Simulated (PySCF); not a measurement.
**1,1-dichloro-2,2-difluoroethane (C₂H₂Cl₂F₂): NMR shifts, electronic excitations and K edges in gas and solvents**

Aim: compute the NMR shifts, electronic excitations and K edges of 1,1-dichloro-2,2-difluoroethane (C₂H₂Cl₂F₂) (`FC(F)C(Cl)Cl`), and see what a dielectric continuum does where one was used.

Computed with PySCF 2.14.0, with density-fitted response routines of our own, on a single molecule, in the gas phase or a continuum. Atoms count from 0, in the outputs and in this text.

**The experiment to reproduce.**

NIST CCCBDB Release 22 (SRD 101), experimental polarizabilities reports, for the gas: polarisability 8.401 Å³.

How close the calculation comes is told below.

**1. The starting structure**

8 atoms, charge 0, multiplicity 1; geometry from: GFN2-xTB.

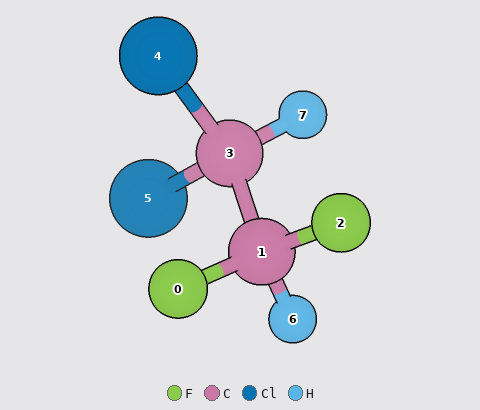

As it starts; fluorine green, carbon pink, chlorine blue, hydrogen blue, atoms numbered.

**2. Optimising the geometry at PBE0-D3(BJ)/def2-SVP**

The job: settings as JSON, then the geometry in Å.

```
{"job": {"xc": "PBE0", "basis": "def2-SVP", "d3": "d3bj", "grid": 1, "kind": "geom"}, "charge": 0, "multiplicity": 1}
F     -1.298229     0.197556    -1.142617
C     -0.775914    -0.169016     0.037958
F     -1.397234     0.562491     0.988024
C      0.733926     0.082146     0.100531
Cl     1.120821     1.718611    -0.467814
Cl     1.565122    -1.137285    -0.884090
H     -1.016934    -1.230730     0.210143
H      1.077498    -0.014362     1.133300
```

The log of the run:

```text
step   0  E = -1196.41547743  max force = 0.010586
step   1  E = -1196.40697447  max force = 0.043662
step   2  E = -1196.41530896  max force = 0.014312
step   3  E = -1196.41631552  max force = 0.006050
step   4  E = -1196.41645317  max force = 0.002194
step   5  E = -1196.41646277  max force = 0.000474
step   6  E = -1196.41646389  max force = 0.000180
optimisation converged
```

Wall time 27 s (1 thread, shared host).

Relaxation path: (the energy doesn't fall at every step)

```
step  energy from step 0 (eV)  largest force component (eV/Å)
   0                   0.0000                          0.5444
   1                   0.2314                          2.2452
   2                   0.0046                          0.7360
   3                  -0.0228                          0.3111
   4                  -0.0266                          0.1128
   5                  -0.0268                          0.0244
   6                  -0.0268                          0.0093
```

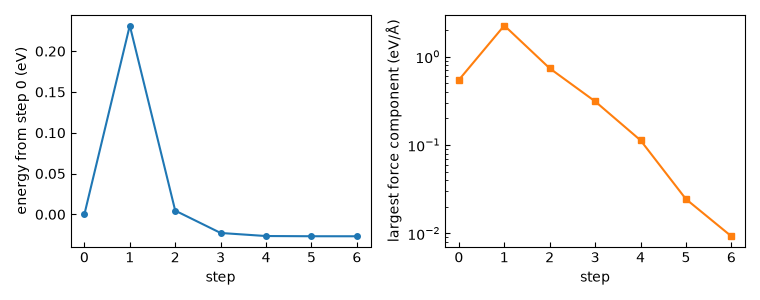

Energy and force, step by step.

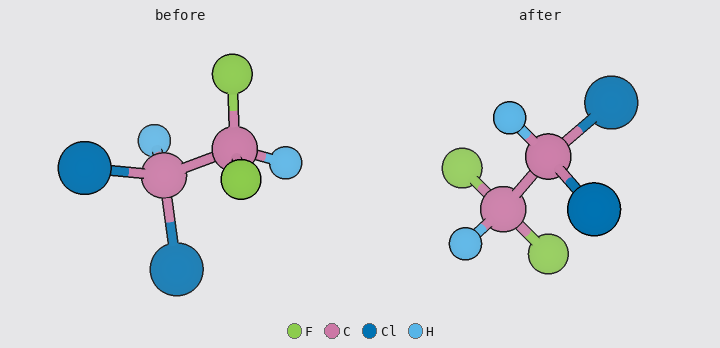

Before and after, at one scale.

Distances of close pairs at the start and the end, largest changes first:

```
  bond  before (Å)  after (Å)  change (Å)
C3–Cl4       1.775      1.764      -0.011
 C1–C3       1.532      1.526      -0.006
 C1–F2       1.350      1.345      -0.006
 F0–C1       1.342      1.337      -0.005
 C3–H7       1.093      1.097      +0.005
C3–Cl5       1.774      1.770      -0.004
 C1–H6       1.102      1.105      +0.003
```

The next job starts from the end point, and lists it.

```
                         at the end point                value
  point group (found at 0.08 Å tolerance)                   C1
rotational constants (GHz, main isotopes)  2.695, 1.918, 1.377
                        dipole moment (D)                 2.07
```

**3. Shielding tensors: PBE0/pcSseg-1 in chloroform**

The job: settings as JSON, then the geometry in Å.

```
{"job": {"kind": "nmr", "xc": "PBE0", "basis": "pcSseg-1", "solvent": "chloroform", "pop": true}, "charge": 0, "multiplicity": 1}
F      0.930399    -1.440590    -0.304538
C      0.791363    -0.123593    -0.121075
F      1.481669     0.233558     0.976110
C     -0.674245     0.252164     0.074297
Cl    -1.372025    -0.625868     1.436496
Cl    -1.557009    -0.033566    -1.433250
H      1.200525     0.410714    -0.997379
H     -0.739244     1.324108     0.300531
```

Method: GIAO PBE0/pcSseg-1 NMR shielding, non-relativistic, IEF-PCM chloroform.

The log of the run:

```text
coarse grid: 8832 points
cycle   1  E = -1196.7096061633  dE =  8.243e-01  |g| = 7.255e-01  |ddm| = 2.528e+00
cycle   2  E = -1196.5828127656  dE =  1.268e-01  |g| = 1.132e+00  |ddm| = 1.140e+00
cycle   3  E = -1196.8068666750  dE = -2.241e-01  |g| = 4.604e-02  |ddm| = 7.157e-01
cycle   4  E = -1196.8071205040  dE = -2.538e-04  |g| = 3.012e-02  |ddm| = 5.309e-02
cycle   5  E = -1196.8073233633  dE = -2.029e-04  |g| = 6.506e-03  |ddm| = 2.532e-02
cycle   6  E = -1196.8073314039  dE = -8.041e-06  |g| = 1.713e-03  |ddm| = 6.376e-03
final grid: 79864 points
cycle   7  E = -1196.8542126396  dE = -3.525e-05  |g| = 6.546e-03  |ddm| = 1.680e-02
cycle   8  E = -1196.8542047638  dE =  7.876e-06  |g| = 8.826e-03  |ddm| = 1.044e-02
cycle   9  E = -1196.8542211941  dE = -1.643e-05  |g| = 1.017e-03  |ddm| = 6.432e-03
cycle  10  E = -1196.8542213436  dE = -1.494e-07  |g| = 1.828e-04  |ddm| = 8.933e-04
cycle  11  E = -1196.8542213499  dE = -6.303e-09  |g| = 4.058e-05  |ddm| = 1.490e-04
cycle  12  E = -1196.8542213502  dE = -3.010e-10  |g| = 1.524e-05  |ddm| = 3.639e-05
converged SCF energy = -1196.8542213502

GIAO shielding tensors (ppm)
atom      isotropic    diamagn.    paramagn.     s11        s22        s33       span
  0 F      332.920     470.882    -137.962    240.439    347.599    410.723    170.284
  1 C       68.959     237.235    -168.276     54.283     70.629     81.963     27.680
  2 F      307.280     471.234    -163.954    224.050    327.545    370.245    146.194
  3 C      103.480     246.323    -142.843     65.211    120.490    124.739     59.527
  4 Cl     764.286    1145.108    -380.822    514.538    728.918   1049.402    534.864
  5 Cl     723.938    1145.223    -421.285    456.866    676.869   1038.079    581.213
  6 H       25.261      26.349      -1.088     22.148     24.529     29.106      6.958
  7 H       25.451      27.276      -1.824     20.578     25.464     30.312      9.734
```

It took 9.2 s on 1 thread, shared host.

The references, computed at this level on geometries of the same kind, shield at (ppm): ¹H TMS 31.25, ¹³C TMS 185.2, ¹⁹F CFCl3 179.6. Their shielding less the atom's gives the shift. The references are single molecules in the same continuum, so shifts against H2O, NH3, PH3, H3PO4 or CFCl3 are not on the usual liquid scales and can be off by tens of ppm. Atoms listed in one row are averaged.

```
   atoms                           environment  σ (ppm)  δ (ppm)
      C1                  sp3 CH bonded to 2 F     69.0    116.2
      C3                 sp3 CH bonded to 2 Cl    103.5     81.7
      H6   hydrogen on an sp3 CH bonded to 2 F    25.26     5.99
      H7  hydrogen on an sp3 CH bonded to 2 Cl    25.45     5.80
  F0, F2               fluorine of a CF2 group    320.1   -140.5
Cl4, Cl5                  chlorine bonded to C      744        –
```

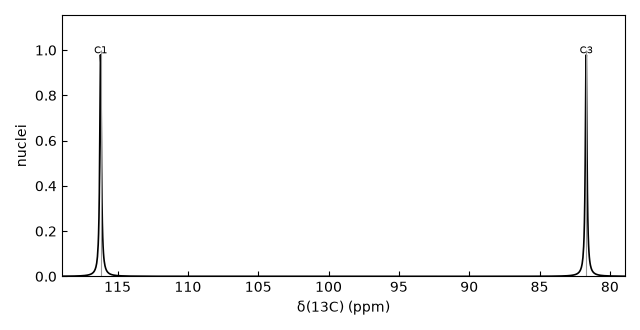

¹³C lines at the computed shifts, without couplings. Lines are broadened to a width of 0.14 ppm (Lorentzian).

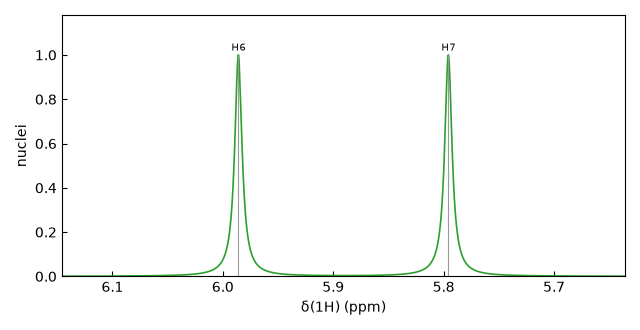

¹H lines at the computed shifts, without couplings. Lines are broadened to a width of 0.01 ppm (Lorentzian).

Charges from the same density, by scheme (e):

```
   atoms  Mulliken    IAO  Hirshfeld  ESP fit
  F0, F2     -0.29  -0.29      -0.10    -0.18
      C1      0.56   0.45       0.14     0.38
      C3     -0.26  -0.14       0.02    -0.52
Cl4, Cl5     -0.05  -0.05      -0.05     0.01
```

Mulliken charges:

```
atom  value (e)
  F0      -0.28
  C1       0.56
  F2      -0.29
  C3      -0.26
 Cl4      -0.05
 Cl5      -0.06
  H6       0.14
  H7       0.24
```

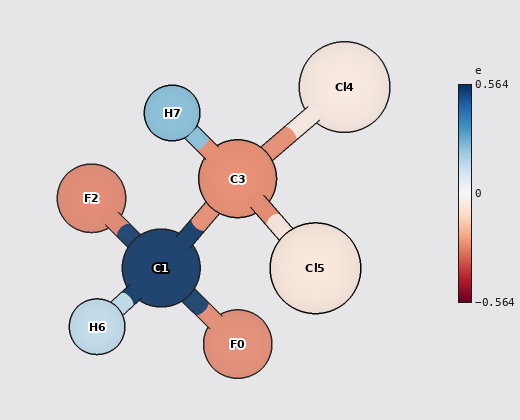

Mulliken charges, as colours on the atoms.

Mayer bond orders: F0–C1 0.99, C1–F2 0.97, C1–C3 0.90, C3–Cl4 1.01, C3–Cl5 1.01.

**4. Shielding tensors: PBE0/pcSseg-1 in cyclohexane**

Same as in step 3 but for these lines:

```diff
@@ -1,2 +1,2 @@
-{"job": {"kind": "nmr", "xc": "PBE0", "basis": "pcSseg-1", "solvent": "chloroform", "pop": true}, "charge": 0, "multiplicity": 1}
+{"job": {"kind": "nmr", "xc": "PBE0", "basis": "pcSseg-1", "solvent": "cyclohexane", "pop": false}, "charge": 0, "multiplicity": 1}
 F      0.930399    -1.440590    -0.304538
```

Level: GIAO PBE0/pcSseg-1 NMR shielding, non-relativistic, IEF-PCM cyclohexane.

The log of the run:

```text
coarse grid: 8832 points
cycle   1  E = -1196.7050478054  dE =  8.287e-01  |g| = 7.316e-01  |ddm| = 2.529e+00
cycle   2  E = -1196.5684927298  dE =  1.366e-01  |g| = 1.159e+00  |ddm| = 1.187e+00
cycle   3  E = -1196.8043215444  dE = -2.358e-01  |g| = 4.903e-02  |ddm| = 7.510e-01
cycle   4  E = -1196.8045972743  dE = -2.757e-04  |g| = 3.306e-02  |ddm| = 5.711e-02
cycle   5  E = -1196.8048421671  dE = -2.449e-04  |g| = 6.797e-03  |ddm| = 2.790e-02
cycle   6  E = -1196.8048508841  dE = -8.717e-06  |g| = 1.732e-03  |ddm| = 6.920e-03
final grid: 79864 points
cycle   7  E = -1196.8517419353  dE = -3.525e-05  |g| = 6.518e-03  |ddm| = 1.681e-02
cycle   8  E = -1196.8517338008  dE =  8.134e-06  |g| = 8.883e-03  |ddm| = 1.046e-02
cycle   9  E = -1196.8517503672  dE = -1.657e-05  |g| = 1.040e-03  |ddm| = 6.557e-03
cycle  10  E = -1196.8517505286  dE = -1.615e-07  |g| = 1.963e-04  |ddm| = 9.527e-04
cycle  11  E = -1196.8517505361  dE = -7.520e-09  |g| = 4.682e-05  |ddm| = 1.649e-04
cycle  12  E = -1196.8517505365  dE = -3.979e-10  |g| = 1.790e-05  |ddm| = 4.001e-05
converged SCF energy = -1196.8517505365

GIAO shielding tensors (ppm)
atom      isotropic    diamagn.    paramagn.     s11        s22        s33       span
  0 F      330.648     470.641    -139.993    238.088    346.133    407.723    169.635
  1 C       69.081     237.182    -168.101     53.957     71.058     82.229     28.272
  2 F      305.356     471.091    -165.735    223.045    325.588    367.436    144.391
  3 C      103.508     246.260    -142.752     65.238    120.402    124.883     59.645
  4 Cl     758.360    1145.019    -386.659    507.071    721.522   1046.487    539.416
  5 Cl     721.703    1145.179    -423.476    456.032    672.781   1036.297    580.265
  6 H       25.395      26.543      -1.147     22.313     24.679     29.193      6.880
  7 H       25.618      27.528      -1.911     20.732     25.700     30.421      9.689
```

It took 8.5 s on 1 thread, shared host.

In short: σ C1 69.1, C3 103.5, F0 318.0, Cl4 740, H6 25.40, H7 25.62 ppm (means over like atoms).

**5. Excited states and response: CAM-B3LYP/def2-SVPD**

Same as in step 4 but for these lines:

```diff
@@ -1,2 +1,2 @@
-{"job": {"kind": "nmr", "xc": "PBE0", "basis": "pcSseg-1", "solvent": "cyclohexane", "pop": false}, "charge": 0, "multiplicity": 1}
+{"job": {"kind": "uv", "xc": "CAM-B3LYP", "basis": "def2-SVPD", "dynamic": true, "nstates": 6, "ntriplets": 0}, "charge": 0, "multiplicity": 1}
 F      0.930399    -1.440590    -0.304538
```

Level: TDDFT CAM-B3LYP/def2-SVPD, vertical, gas phase, core orbitals frozen in the response.

The log of the run:

```text
coarse grid: 8832 points
cycle   1  E = -1196.6930523407  dE =  8.840e-01  |g| = 8.105e-01  |ddm| = 3.355e+00
cycle   2  E = -1196.6008091531  dE =  9.224e-02  |g| = 1.116e+00  |ddm| = 1.886e+00
cycle   3  E = -1196.8333387877  dE = -2.325e-01  |g| = 4.933e-02  |ddm| = 1.046e+00
cycle   4  E = -1196.8337986536  dE = -4.599e-04  |g| = 2.375e-02  |ddm| = 8.300e-02
cycle   5  E = -1196.8339235292  dE = -1.249e-04  |g| = 4.080e-03  |ddm| = 4.031e-02
cycle   6  E = -1196.8339286438  dE = -5.115e-06  |g| = 1.504e-03  |ddm| = 8.911e-03
final grid: 79864 points
cycle   7  E = -1196.9662248909  dE = -1.917e-05  |g| = 4.201e-03  |ddm| = 2.957e-02
cycle   8  E = -1196.9662232236  dE =  1.667e-06  |g| = 5.241e-03  |ddm| = 8.457e-03
cycle   9  E = -1196.9662282523  dE = -5.029e-06  |g| = 2.532e-04  |ddm| = 4.645e-03
cycle  10  E = -1196.9662282674  dE = -1.512e-08  |g| = 8.250e-05  |ddm| = 5.714e-04
cycle  11  E = -1196.9662282694  dE = -1.991e-09  |g| = 1.495e-05  |ddm| = 1.654e-04
cycle  12  E = -1196.9662282694  dE = -6.776e-11  |g| = 6.903e-06  |ddm| = 3.579e-05
converged SCF energy = -1196.9662282694

Static polarisability (au): isotropic 54.774, principal 46.491 54.324 63.506

Singlet excitations
state   eV       nm        f      main configurations
  1   7.1338    173.8   0.00124   H->L 0.78
  2   7.2504    171.0   0.02130   H-1->L 0.74
  3   7.4446    166.5   0.00024   H-2->L 0.57, H->L+1 0.21, H->L+2 0.09
  4   7.6677    161.7   0.00570   H-3->L 0.43, H-1->L+1 0.28, H-1->L+2 0.13
  5   8.2331    150.6   0.00654   H->L+1 0.42, H-2->L 0.32
  6   8.3601    148.3   0.00161   H-3->L 0.47, H-1->L+1 0.31
```

Run time: 19 s. Hardware: 1 thread, shared host.

Frontier orbitals and where they lie:

```
orbital      eV                        atoms
 HOMO−3  -11.33  Cl5 45 %, Cl4 30 %, C3 14 %
 HOMO−2  -11.18   Cl5 52 %, Cl4 35 %, C3 9 %
 HOMO−1  -10.64           Cl4 53 %, Cl5 39 %
   HOMO  -10.62  Cl4 48 %, Cl5 27 %, C3 12 %
   LUMO    0.53  Cl5 41 %, Cl4 27 %, C3 22 %
 LUMO+1    0.90   Cl4 28 %, C3 16 %, C1 15 %
 LUMO+2    1.18  Cl5 36 %, Cl4 23 %, C3 15 %
```

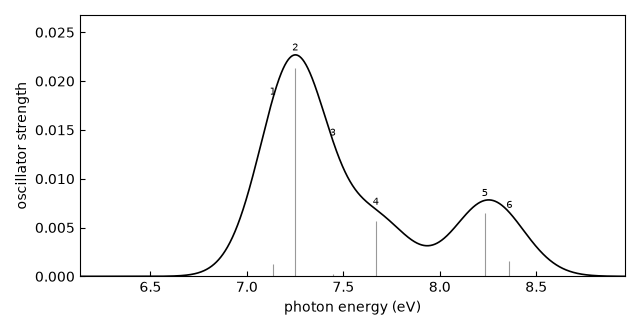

Absorption spectrum from the 6 singlet states computed; above the last one it falls off for lack of states. Lines are broadened to a width of 0.40 eV (Gaussian).

Ground-state properties from the same run:

```
           property  computed  measured
  dipole moment (D)      2.15         –
polarisability (Å³)      8.12      8.40
 HOMO–LUMO gap (eV)     11.15         –
      −ε(HOMO) (eV)     10.62         –
C6 with itself (au)      1400         –
```

Measured: gas; NIST CCCBDB Release 22 (SRD 101), experimental polarizabilities.

[end of part 1 of 2]
